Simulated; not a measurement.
**Co_Li (+2) in a 54-atom cell of LiF (Fm-3m)**

Wanted: the geometry of Co_Li at charge +2 in LiF (Fm-3m), and the states that it brings. We take a cell of 54 host atoms with 1 Li taken out and 1 Co put in.

Method: plane-wave PAW DFT, PBEsol; relaxation and single points of a defect supercell at fixed charge in a uniform background.

## Step 1: The starting structure

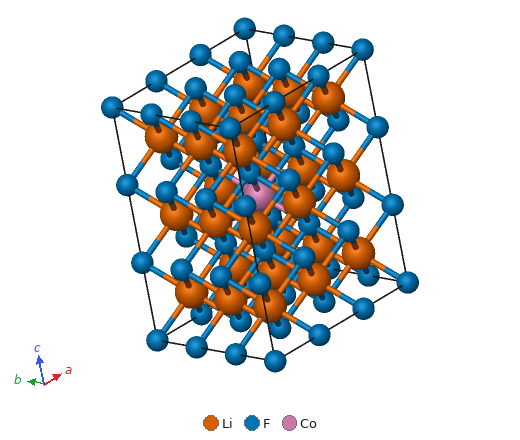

Start, viewed slightly off an axis; lithium orange, fluorine blue, cobalt pink. Bonds to atoms that aren't drawn are left out. Some periodic images of atoms are drawn too.

The cell holds 54 atoms: 26 Li, 27 F and 1 Co. Cell: a = 8.499 Å, b = 8.499 Å, c = 8.499 Å, α = 60.0°, β = 60.0°, γ = 60.0°. It derives from LiF (space group Fm-3m). Nearest the centre at fractional (0.667, 0.667, 0.333): Co51 at 0.00 Å, F28 at 2.00 Å, F34 at 2.00 Å, F32 at 2.00 Å, F44 at 2.00 Å, F46 at 2.00 Å, F50 at 2.00 Å, Li13 at 2.83 Å. The cell carries charge +2.

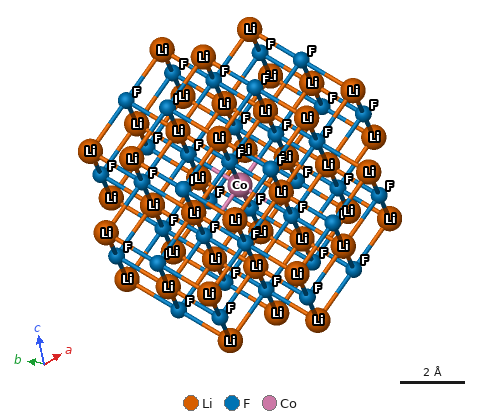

The atoms within 5 Å of the centre.

Screening for the image-charge correction: ε∞ = 2.09, ε0 = 9.46, from a response run on this crystal (DFPT, PBEsol) at that run's own cell.

The cell's shortest repeat is 8.5 Å.

The total moment is held at 2 μB.

## Step 2: Relaxation, PBEsol

Each atom starts 0.05 Å or so off its site in a random direction: a symmetric start keeps its symmetry, and would miss off-centre moves and Jahn–Teller distortions. Forces are taken at one point at (¼, ¼, ¼). The cell holds 2 electrons fewer than the neutral one, with a uniform background that keeps it neutral on the whole. The moment is locked at 2 μB to get this spin state; other moments, where tried, are runs of their own.

qp2_M2.relax/input.yaml reads:

```yaml
crystal:
  lattice:
    - [0.0, 6.00988155, 6.00988155]
    - [6.00988155, 0.0, 6.00988155]
    - [6.00988155, 6.00988155, 0.0]
  atoms:
    - { symbol: Li, position: [0.0, 0.0, 0.0] }
    - { symbol: F, position: [0.16666667, 0.16666667, 0.16666667] }
    - { symbol: Li, position: [0.0, 0.0, 0.33333333] }
    - { symbol: F, position: [0.16666667, 0.16666667, 0.5] }
    - { symbol: Li, position: [0.0, 0.0, 0.66666667] }
    - { symbol: F, position: [0.16666667, 0.16666667, 0.83333333] }
    - { symbol: Li, position: [0.0, 0.33333333, 0.0] }
    - { symbol: F, position: [0.16666667, 0.5, 0.16666667] }
    - { symbol: Li, position: [0.0, 0.33333333, 0.33333333] }
    - { symbol: F, position: [0.16666667, 0.5, 0.5] }
    - { symbol: Li, position: [0.0, 0.33333333, 0.66666667] }
    - { symbol: F, position: [0.16666667, 0.5, 0.83333333] }
    - { symbol: Li, position: [0.0, 0.66666667, 0.0] }
    - { symbol: F, position: [0.16666667, 0.83333333, 0.16666667] }
    - { symbol: Li, position: [0.0, 0.66666667, 0.33333333] }
    - { symbol: F, position: [0.16666667, 0.83333333, 0.5] }
    - { symbol: Li, position: [0.0, 0.66666667, 0.66666667] }
    - { symbol: F, position: [0.16666667, 0.83333333, 0.83333333] }
    - { symbol: Li, position: [0.33333333, 0.0, 0.0] }
    - { symbol: F, position: [0.5, 0.16666667, 0.16666667] }
    - { symbol: Li, position: [0.33333333, 0.0, 0.33333333] }
    - { symbol: F, position: [0.5, 0.16666667, 0.5] }
    - { symbol: Li, position: [0.33333333, 0.0, 0.66666667] }
    - { symbol: F, position: [0.5, 0.16666667, 0.83333333] }
    - { symbol: Li, position: [0.33333333, 0.33333333, 0.0] }
    - { symbol: F, position: [0.5, 0.5, 0.16666667] }
    - { symbol: Li, position: [0.33333333, 0.33333333, 0.33333333] }
    - { symbol: F, position: [0.5, 0.5, 0.5] }
    - { symbol: Li, position: [0.33333333, 0.33333333, 0.66666667] }
    - { symbol: F, position: [0.5, 0.5, 0.83333333] }
    - { symbol: Li, position: [0.33333333, 0.66666667, 0.0] }
    - { symbol: F, position: [0.5, 0.83333333, 0.16666667] }
    - { symbol: Li, position: [0.33333333, 0.66666667, 0.33333333] }
    - { symbol: F, position: [0.5, 0.83333333, 0.5] }
    - { symbol: Li, position: [0.33333333, 0.66666667, 0.66666667] }
    - { symbol: F, position: [0.5, 0.83333333, 0.83333333] }
    - { symbol: Li, position: [0.66666667, 0.0, 0.0] }
    - { symbol: F, position: [0.83333333, 0.16666667, 0.16666667] }
    - { symbol: Li, position: [0.66666667, 0.0, 0.33333333] }
    - { symbol: F, position: [0.83333333, 0.16666667, 0.5] }
    - { symbol: Li, position: [0.66666667, 0.0, 0.66666667] }
    - { symbol: F, position: [0.83333333, 0.16666667, 0.83333333] }
    - { symbol: Li, position: [0.66666667, 0.33333333, 0.0] }
    - { symbol: F, position: [0.83333333, 0.5, 0.16666667] }
    - { symbol: Li, position: [0.66666667, 0.33333333, 0.33333333] }
    - { symbol: F, position: [0.83333333, 0.5, 0.5] }
    - { symbol: Li, position: [0.66666667, 0.33333333, 0.66666667] }
    - { symbol: F, position: [0.83333333, 0.5, 0.83333333] }
    - { symbol: Li, position: [0.66666667, 0.66666667, 0.0] }
    - { symbol: F, position: [0.83333333, 0.83333333, 0.16666667] }
    - { symbol: Co, position: [0.66666667, 0.66666667, 0.33333333], spin: 2.0 }
    - { symbol: F, position: [0.83333333, 0.83333333, 0.5] }
    - { symbol: Li, position: [0.66666667, 0.66666667, 0.66666667] }
    - { symbol: F, position: [0.83333333, 0.83333333, 0.83333333] }
  host:
    repeats: [3, 3, 3]
    atoms:
      - { symbol: Li, position: [0.0, 0.0, 0.0] }
      - { symbol: F, position: [0.5, 0.5, 0.5] }
total_charge: 2
basis:
  ecutwfc: 420
  xc_grid: 2
hamiltonian:
  xc: pbesol
  pseudopotentials: { kind: paw, paw: { folder: soft_1 }, xc_functional: pbe }
kpoints:
  mp_grid: { grid: [1, 1, 1], shift: [0.25, 0.25, 0.25] }
magnetization:
  spin_polarized: true
  initial_magnetization: 2
  spin_locking: { lock_magnetization: hard }
scf:
  occupations: { method: fixed }
  max_iter: 80
output:
  forces: true
  charged_corrections:
    epsilon: 2.09
    static_epsilon: 9.46
    defect_position: [0.666667, 0.666667, 0.333333]
relax:
  f_tol: 0.02
  max_steps: 80
  random_displacement: { amplitude: 0.05, seed: 2321 }
checkpoint:
  write: "../qp2_M2.relax.run"
  compress: false
  write_wavefunctions: true
  write_every: 100000
```

Command:

```sh
dft run input.yaml --threads 4 --pin off --max-ram 7536MiB --backend cpu --events-out ev --progress --plain --runs-dir out
```

Numbers of over 12 decimals in the logs are rounded to 6 here.

What it wrote:

```text
[... repeated set-up lines and file paths are left out, and long positions are rounded to six places ...]
Engine: dft, aarch64-unknown-linux-gnu
Pseudopotentials: kind: paw
Pseudopotential: Li, paw, valence charge 3, recommended cutoff 420 eV (normal), soft_1/Li.paw
Pseudopotential: F, paw, valence charge 7, recommended cutoff 420 eV (normal), soft_1/F.paw
Pseudopotential: Co, paw, valence charge 17, recommended cutoff 420 eV (normal), soft_1/Co.paw
Functional definition: PBEsol
  exchange = pbesol_x
  correlation = pbesol_c
Crystal: 54 atoms, lattice volume = 434.138 Å³
Basis set: ecut = 420 eV, 8441 PW (Γ), exchange–correlation on 120×120×120 points (8 copies of the dense FFT grid, shifted against one another)
Bands: 196, of which v1, the nominal top of the filled ones, is band 141 counted from 1 (140 counted from 0)
Symmetry: 1 space group operations
k-points: 1
Non-local potential: Li, projectors of the file, l = 0: 3, l = 1: 2, l = 2: 1
Non-local potential: F, projectors of the file, l = 0: 2, l = 1: 2, l = 2: 1
Non-local potential: Co, projectors of the file, l = 0: 3, l = 1: 2, l = 2: 3, l = 3: 1
PAW form: soft (Blöchl's): semilocal exchange-correlation on the pseudo side does not see the compensation charge
PAW frozen core: F, regenerated for the run's functional, and the local potential with it (the file was generated under x = pbe(κ = 0.804, μ = 0.219515), c = pbe(β = 0.066725))
PAW frozen core: Co, regenerated for the run's functional, and the local potential with it (the file was generated under x = pbe(κ = 0.804, μ = 0.219515), c = pbe(β = 0.066725))
PAW one-centre angular grid: Li, 110 points (default); XC on 64 Gauss nodes
PAW one-centre angular grid: F, 110 points (default); XC on 64 Gauss nodes
PAW one-centre angular grid: Co, 590 points (default); XC on 64 Gauss nodes
Initial density: superposition of atomic densities (chi_scale 0.1, normalization cell, long waves kept (reshape's long-wave potential 0.76 eV rms))
Starting moments: Σ|m| = 2 μB on 1 of 54 sites
Initial wavefunctions: pseudopotential atomic-orbital guess
Functional: x = pbesol(κ = 0.804, μ = 0.123457), c = pbesol(β = 0.046)
SCF iter   1: F=—  HF=-32131.201290 eV  |F-HF|=—  |Δ(HF+E_count)|=         —  Δρ=1.78e-1 (↑9.29e-2 ↓1.78e-1)  dr2=3.08e2  dr2_m=8.33e0  M=2.000 μB ∫|m|=2.121 μB  β_m=0.30  ethr=3.10e-3  ⟨swp⟩=4.0  Hψ=1266  notcnv=0  defer=104
preconditioner: auto → Resta (q_TF=auto, 2.539 Å⁻¹)  ε∞=2.8  [insulator: Δε(μ)=0.041 eV  Ē_g=19.882 eV  n_scr=112 (ndim 8)  ℏωp=26.6 eV  f_vac=0.000  ε∞_Penn≈2.8]
spin=Collinear: Resta preconditioning applied to the charge; magnetization (m = ρ↑ − ρ↓) channel mixes plain (no charge-response kernel on spin).
SCF iter   2: F=—  HF=-32072.240404 eV  |F-HF|=—  |Δ(HF+E_count)|=    5.90e1  Δρ=5.37e-2 (↑3.74e-2 ↓5.37e-2)  dr2=1.96e1  dr2_m=8.30e-1  M=2.000 μB ∫|m|=2.128 μB  β_m=0.27  ethr=3.10e-3  ⟨swp⟩=4.0  Hψ=995  notcnv=0  defer=104
SCF iter   3: F=—  HF=-32069.129156 eV  |F-HF|=—  |Δ(HF+E_count)|=    3.11e0  Δρ=4.56e-2 (↑2.76e-2 ↓4.56e-2)  dr2=1.78e1  dr2_m=1.07e0  M=2.000 μB ∫|m|=2.220 μB  β_m=0.55  ethr=3.10e-3  ⟨swp⟩=3.0  Hψ=698  notcnv=0  defer=105
SCF iter   4: F=—  HF=-32070.815719 eV  |F-HF|=—  |Δ(HF+E_count)|=    1.69e0  Δρ=4.83e-2 (↑2.98e-2 ↓4.83e-2)  dr2=1.63e1  dr2_m=1.21e0  M=2.000 μB ∫|m|=2.133 μB  β_m=0.47  ethr=3.10e-3  ⟨swp⟩=3.0  Hψ=631  notcnv=0  defer=106
SCF iter   5: F=—  HF=-32070.224375 eV  |F-HF|=—  |Δ(HF+E_count)|=   5.91e-1  Δρ=4.15e-2 (↑2.14e-2 ↓4.15e-2)  dr2=1.12e1  dr2_m=1.19e0  M=2.000 μB ∫|m|=2.165 μB  β_m=0.61  ethr=3.10e-3  ⟨swp⟩=2.0  Hψ=583  notcnv=0  defer=105
SCF iter   6: F=—  HF=-32070.157340 eV  |F-HF|=—  |Δ(HF+E_count)|=   6.70e-2  Δρ=3.58e-2 (↑2.17e-2 ↓3.58e-2)  dr2=8.54e0  dr2_m=1.08e0  M=2.000 μB ∫|m|=2.170 μB  β_m=0.48  ethr=3.10e-3  ⟨swp⟩=2.0  Hψ=417  notcnv=0  defer=103
SCF iter   7: F=—  HF=-32069.275253 eV  |F-HF|=—  |Δ(HF+E_count)|=   8.82e-1  Δρ=2.43e-2 (↑7.91e-3 ↓2.43e-2)  dr2=3.11e0  dr2_m=6.18e-1  M=2.000 μB ∫|m|=2.259 μB  β_m=0.69  ethr=3.03e-3  ⟨swp⟩=2.0  Hψ=359  notcnv=0  defer=104
SCF iter   8: F=—  HF=-32069.073156 eV  |F-HF|=—  |Δ(HF+E_count)|=   2.02e-1  Δρ=3.90e-2 (↑3.90e-2 ↓9.63e-3)  dr2=5.05e0  dr2_m=1.94e0  M=2.000 μB ∫|m|=3.910 μB  β_m=0.28  ethr=1.10e-3  ⟨swp⟩=2.0  Hψ=472  notcnv=0  defer=106
SCF iter   9: F=—  HF=-32069.242106 eV  |F-HF|=—  |Δ(HF+E_count)|=   1.69e-1  Δρ=1.35e-2 (↑1.35e-2 ↓1.09e-2)  dr2=1.90e0  dr2_m=8.04e-2  M=2.000 μB ∫|m|=2.292 μB  β_m=0.44  ethr=1.10e-3  ⟨swp⟩=2.0  Hψ=415  notcnv=0  defer=105
SCF iter  10: F=—  HF=-32069.033491 eV  |F-HF|=—  |Δ(HF+E_count)|=   2.09e-1  Δρ=9.55e-3 (↑9.55e-3 ↓4.71e-3)  dr2=5.79e-1  dr2_m=5.98e-2  M=2.000 μB ∫|m|=2.367 μB  β_m=0.47  ethr=6.75e-4  ⟨swp⟩=2.0  Hψ=299  notcnv=0  defer=105
SCF iter  11: F=—  HF=-32069.157988 eV  |F-HF|=—  |Δ(HF+E_count)|=   1.24e-1  Δρ=3.37e-2 (↑3.37e-2 ↓2.50e-3)  dr2=4.92e0  dr2_m=1.12e0  M=2.000 μB ∫|m|=3.954 μB  β_m=0.73  ethr=2.05e-4  ⟨swp⟩=2.0  Hψ=413  notcnv=0  defer=105  recentre
SCF iter  12: F=—  HF=-32069.158892 eV  |F-HF|=—  |Δ(HF+E_count)|=   9.03e-4  Δρ=3.28e-2 (↑3.28e-2 ↓2.66e-3)  dr2=4.81e0  dr2_m=1.04e0  M=2.000 μB ∫|m|=3.961 μB  β_m=0.87  ethr=2.05e-4  ⟨swp⟩=2.0  Hψ=295  notcnv=0  defer=104
SCF iter  13: F=—  HF=-32069.167886 eV  |F-HF|=—  |Δ(HF+E_count)|=   8.99e-3  Δρ=3.18e-2 (↑3.18e-2 ↓3.32e-3)  dr2=4.92e0  dr2_m=8.89e-1  M=2.000 μB ∫|m|=3.967 μB  β_m=0.28  ethr=2.05e-4  ⟨swp⟩=2.0  Hψ=359  notcnv=0  defer=106
SCF iter  14: F=—  HF=-32068.993131 eV  |F-HF|=—  |Δ(HF+E_count)|=   1.75e-1  Δρ=8.09e-3 (↑8.09e-3 ↓1.59e-3)  dr2=2.99e-1  dr2_m=6.48e-2  M=2.000 μB ∫|m|=2.460 μB  β_m=0.43  ethr=2.05e-4  ⟨swp⟩=2.5  Hψ=437  notcnv=0  defer=106
SCF iter  15: F=—  HF=-32068.997581 eV  |F-HF|=—  |Δ(HF+E_count)|=   4.45e-3  Δρ=1.00e-2 (↑1.00e-2 ↓8.43e-4)  dr2=5.09e-1  dr2_m=9.70e-2  M=2.000 μB ∫|m|=2.428 μB  β_m=0.41  ethr=1.06e-4  ⟨swp⟩=2.0  Hψ=412  notcnv=0  defer=106
SCF iter  16: F=—  HF=-32068.985235 eV  |F-HF|=—  |Δ(HF+E_count)|=   1.23e-2  Δρ=8.74e-3 (↑8.74e-3 ↓5.13e-4)  dr2=3.66e-1  dr2_m=7.74e-2  M=2.000 μB ∫|m|=2.454 μB  β_m=0.47  ethr=1.06e-4  ⟨swp⟩=2.0  Hψ=295  notcnv=0  defer=102
SCF iter  17: F=—  HF=-32068.970746 eV  |F-HF|=—  |Δ(HF+E_count)|=   1.45e-2  Δρ=1.17e-2 (↑1.17e-2 ↓4.10e-4)  dr2=6.58e-1  dr2_m=1.33e-1  M=2.000 μB ∫|m|=3.179 μB  β_m=0.60  ethr=1.06e-4  ⟨swp⟩=2.0  Hψ=295  notcnv=0  defer=106
SCF iter  18: F=—  HF=-32068.971907 eV  |F-HF|=—  |Δ(HF+E_count)|=   1.16e-3  Δρ=5.96e-3 (↑5.96e-3 ↓6.36e-4)  dr2=1.70e-1  dr2_m=3.58e-2  M=2.000 μB ∫|m|=2.510 μB  β_m=0.51  ethr=1.06e-4  ⟨swp⟩=2.0  Hψ=355  notcnv=0  defer=104
[...]
SCF iter   2: F=—  HF=-32071.069144 eV  |F-HF|=—  |Δ(HF+E_count)|=   4.90e-3  Δρ=2.02e-3 (↑2.02e-3 ↓1.84e-3)  dr2=1.70e-2  dr2_m=3.46e-3  M=2.000 μB ∫|m|=2.184 μB  β_m=0.46  ethr=1.72e-5  ⟨swp⟩=2.0  Hψ=412  notcnv=0  defer=106
SCF iter   3: F=—  HF=-32071.068668 eV  |F-HF|=—  |Δ(HF+E_count)|=   4.76e-4  Δρ=6.53e-4 (↑6.53e-4 ↓5.81e-4)  dr2=2.84e-3  dr2_m=3.73e-4  M=2.000 μB ∫|m|=2.184 μB  β_m=0.50  ethr=6.04e-6  ⟨swp⟩=3.0  Hψ=582  notcnv=0  defer=106
SCF iter   4: F=—  HF=-32071.068808 eV  |F-HF|=—  |Δ(HF+E_count)|=   1.41e-4  Δρ=2.65e-4 (↑1.94e-4 ↓2.65e-4)  dr2=6.58e-4  dr2_m=1.65e-5  M=2.000 μB ∫|m|=2.184 μB  β_m=0.48  ethr=1.01e-6  ⟨swp⟩=2.0  Hψ=579  notcnv=0  defer=106
SCF iter   5: F=—  HF=-32071.068773 eV  |F-HF|=—  |Δ(HF+E_count)|=   3.51e-5  Δρ=1.26e-4 (↑1.09e-4 ↓1.26e-4)  dr2=1.63e-4  dr2_m=4.13e-6  M=2.000 μB ∫|m|=2.184 μB  β_m=0.51  ethr=2.33e-7  ⟨swp⟩=2.0  Hψ=578  notcnv=0  defer=100
SCF iter   6: F=—  HF=-32071.068751 eV  |F-HF|=—  |Δ(HF+E_count)|=   2.18e-5  Δρ=4.51e-5 (↑3.56e-5 ↓4.51e-5)  dr2=1.76e-5  dr2_m=1.11e-6  M=2.000 μB ∫|m|=2.184 μB  β_m=0.58  ethr=5.79e-8  ⟨swp⟩=2.0  Hψ=576  notcnv=0  defer=100
SCF iter   7: F=—  HF=-32071.069358 eV  |F-HF|=—  |Δ(HF+E_count)|=   6.07e-4  Δρ=1.57e-5 (↑1.57e-5 ↓1.41e-5)  dr2=1.52e-6  dr2_m=2.54e-7  M=2.000 μB ∫|m|=2.184 μB  β_m=0.65  ethr=6.24e-9  ⟨swp⟩=2.0  Hψ=539  notcnv=0  defer=99
SCF iter   8: F=—  HF=-32071.069359 eV  |F-HF|=—  |Δ(HF+E_count)|=   1.03e-6  Δρ=1.29e-5 (↑6.36e-6 ↓1.29e-5)  dr2=4.51e-7  dr2_m=1.57e-7  M=2.000 μB ∫|m|=2.184 μB  β_m=0.75  ethr=5.41e-10  ⟨swp⟩=2.0  Hψ=574  notcnv=0  defer=99
SCF iter   9: F=—  HF=-32071.069359 eV  |F-HF|=—  |Δ(HF+E_count)|=   2.76e-7  Δρ=8.14e-6 (↑2.27e-6 ↓8.14e-6)  dr2=1.04e-7  dr2_m=6.12e-8  M=2.000 μB ∫|m|=2.184 μB  β_m=0.88  ethr=1.60e-10  ⟨swp⟩=2.0  Hψ=575  notcnv=0  defer=99
SCF iter  10: F=—  HF=-32071.069359 eV  |F-HF|=—  |Δ(HF+E_count)|=   1.38e-7  Δρ=5.31e-6 (↑4.43e-6 ↓5.31e-6)  dr2=1.84e-7  dr2_m=1.67e-8  M=2.000 μB ∫|m|=2.184 μB  β_m=0.90  ethr=3.55e-11  ⟨swp⟩=4.0  Hψ=966  notcnv=0
iter 11 did not close the SCF: its close was put off for a magnetic moment that had not settled (scf_convergence_deferred on its scf_iter line)
SCF iter  11: F=-32071.069359 eV  HF=-32071.069359 eV  |F-HF|=4.55e-8  |Δ(HF+E_count)|=   2.75e-8  Δρ=5.32e-6 (↑2.47e-6 ↓5.32e-6)  dr2=7.86e-8  dr2_m=2.25e-8  M=2.000 μB ∫|m|=2.184 μB  β_m=0.88  ethr=3.55e-11  ⟨swp⟩=2.0  Hψ=1199  notcnv=0
SCF iter  12: F=-32071.069359 eV  HF=-32071.069359 eV  |F-HF|=5.82e-9  |Δ(HF+E_count)|=   2.99e-8  Δρ=1.10e-6 (↑1.10e-6 ↓1.04e-6)  dr2=9.47e-9  dr2_m=1.03e-9  M=2.000 μB ∫|m|=2.184 μB  ethr=2.79e-11  ⟨swp⟩=1.5  Hψ=1115  notcnv=0
SCF 7 converged in 12 iterations: F = -32071.069359 eV  dr2 = 9.47e-9
relax step   7: F+E_penalty+E_count = -32071.06935927 eV  Δ(F+E_penalty+E_count) = -4.998e-3 eV  max|allowed force component| = 1.801e-2 eV/Å  Δτ_max = 0.0142 Å  (12 SCF iters, accepted)
NSCF: frozen V_eff on 1 k-points
the search or the solves at the SCF's close seem to have found levels that the self-consistency loop had missed (the run counts 1). By its estimate they hold under 1e-12 electrons; where the run keeps them, the occupations were computed again with them
SCF converged after 12 iterations
Stability checked in part: among states of this total moment the steps that led to this state did not find it unstable. No probe was made; neither looks for a lower state of another moment (fixed_total_moment; see scf.lower_state_search)
Magnetization: 2.0000 μB (142.0000 up, 140.0000 down)
Absolute magnetization: 2.1810 μB (∫|ρ↑−ρ↓|, with the PAW one-centre terms)
Spin contamination: 0.0135 ħ² per cell (⟨S²⟩ above its minimum at these occupations)
Per-site moments (μB) at R_I (Å): [(0.000417414, 0.799207), (-0.000716186, 0.794835), (1.840080657220278e-7, 0.828340), [... 51 left out ...]
Free energy (F): -32071.069359 eV
Harris-Foulkes:  -32071.069359 eV  (|F-HF|=5.82e-9)
Internal energy: -32071.069359 eV  (E = F + TS)
E sigma→0 (E₀):  -32071.069359 eV
Fermi energy:    2.890721 (↑ 2.870929, ↓ 2.890721) eV
--- Per-component energies (eV) ---
  E_band       = -3489.611653
  E_kinetic    = 6070.045311
  E_local      = -22255.794537  (includes V_loc(G=0)·N_el)
  E_nonlocal   = 2289.143705
  E_hartree    = 8209.045868
  E_xc         = -2381.571169
  E_vxc        = -3076.245643  (∫ρ·V_xc dr)
  E_paw        = -7471.999138  (= ΣΔE_a)
  E_vpaw       = -2934.877600  (= ΣTr[D̂ρ^β])
  E_aug_tail   = 0.025627  (compensation charges beyond the density's cutoff)
  E_ewald      = -16531.299398
  E_core_change = 1.334371  (= ΣΔE_core)
  E_smearing   = -0.000000  (= −TS)
  E_closure    = 0.000000  (closes the sum)
  E_deformation_potential = 32.237525  (in the stress; not in F)
  Σ components = -32071.069359   (vs F -32071.069359, Δ=0.00e0)
--- Forces (eV/Å), atoms counted from 1 ---
  atom   1  Li     0.00125492    -0.00080505     0.00001619
  atom   2  F     -0.00674836    -0.01045743     0.00041895
  [... 25 atoms left out ...]
  atom  28  F      0.00100499     0.00339068    -0.01032363
  [... 3 atoms left out ...]
  atom  32  F      0.00403177    -0.01801130     0.00193974
  [... 1 atom left out ...]
  atom  34  F      0.00438371     0.00025832     0.00463158
  atom  35  Li    -0.00312156     0.00029174    -0.00086199
  [... 8 atoms left out ...]
  atom  44  F     -0.00645268    -0.00132619     0.00470929
  [... 1 atom left out ...]
  atom  46  F      0.00002779     0.01683065    -0.00124911
  atom  47  Li    -0.00145845    -0.00190422     0.00282260
  [... 2 atoms left out ...]
  atom  50  F     -0.00525454    -0.00076251     0.00918101
  atom  51  Co     0.01046245     0.00136851    -0.01208177
  [... 1 atom left out ...]
  atom  53  Li    -0.00189017    -0.00233486    -0.00624365
  [... 1 atom left out ...]
  max |Σ_I F_I| component: 9.88e-6 eV/Å
--- Charged-cell corrections in eV (Makov–Payne, q = +2.000 e, ε = 9.460) ---
  F (periodic)     = -32071.069359  (uncorrected; the corrections below are reported, never added to it)
  E_corr1          = +1.161237  (monopole, q²α_M/2εL)
  F Makov-Payne    = -32069.908122  (F + E_corr1; no measured alignment; for a localised charge, not one spread in a band: unchecked)
  no potential alignment in this run, which stands beside a crystal: run the host's input off dft write-host-input, and read the two finished runs by dft place-levels (neither reads a slab, a wire or a sheet, whose cell leaves a vacuum)
--- Band table (eV) ---
  k-point 0 ↑: bands = ["-93.4170", "-57.1626", "-57.1557", "-56.0644", [... 188 left out ...] "18.6436", "18.8639", "18.9135", "18.9161"]
  k-point 0 ↓: bands = ["-91.3187", "-55.2136", "-54.5302", "-54.5146", [... 188 left out ...] "18.6654", "18.8804", "18.9246", "18.9281"]
--- Relaxed structure (7 steps of the walk, 6 accepted, 0 SCFs on fresh bases) ---
  F+E_penalty+E_count = -32071.06935927 eV   max|allowed force component| = 1.801e-2 eV/Å
  atoms:
    - { symbol: Li, position: [0.005589, 0.005903, -0.005690] }
    - { symbol: F, position: [0.168327, 0.165662, 0.165245] }
    [... 25 atoms left out ...]
    - { symbol: F, position: [0.507920, 0.508306, 0.491983] }
    [... 3 atoms left out ...]
    - { symbol: F, position: [0.514695, 0.819845, 0.180777] }
    [... 1 atom left out ...]
    - { symbol: F, position: [0.507170, 0.826494, 0.491999] }
    - { symbol: Li, position: [0.319029, 0.667499, 0.680576] }
    [... 8 atoms left out ...]
    - { symbol: F, position: [0.826005, 0.507795, 0.174101] }
    [... 1 atom left out ...]
    - { symbol: F, position: [0.818754, 0.514701, 0.484984] }
    - { symbol: Li, position: [0.664794, 0.320085, 0.680230] }
    [... 2 atoms left out ...]
    - { symbol: F, position: [0.825315, 0.826559, 0.173960] }
    - { symbol: Co, position: [0.666800, 0.667323, 0.332794] }
    [... 1 atom left out ...]
    - { symbol: Li, position: [0.664915, 0.669407, 0.680090] }
    [... 1 atom left out ...]
```

Wall time 93 s (4 threads of Arm Neoverse V1, shared host); peak memory 1.3 GiB; 5.9 min of CPU time.

(Continued in part 2 of 2.)

[Logs are printed without paths, hosts, clocks, repeated set-up lines and the standing remarks that a program may print on its own settings, such as how far it seeks lower states.]

[Hosts, paths, dates, database ids (printed as entryN), source tags and the programs' standing remarks are cut or masked in the printed files.]

[A defect's name tells the site on which it was built; relaxed atoms can leave that site.]

[For some hosts the program warned that the k-mesh of the response run may be too coarse for force constants and the static dielectric constant; such warnings are not shown here.]
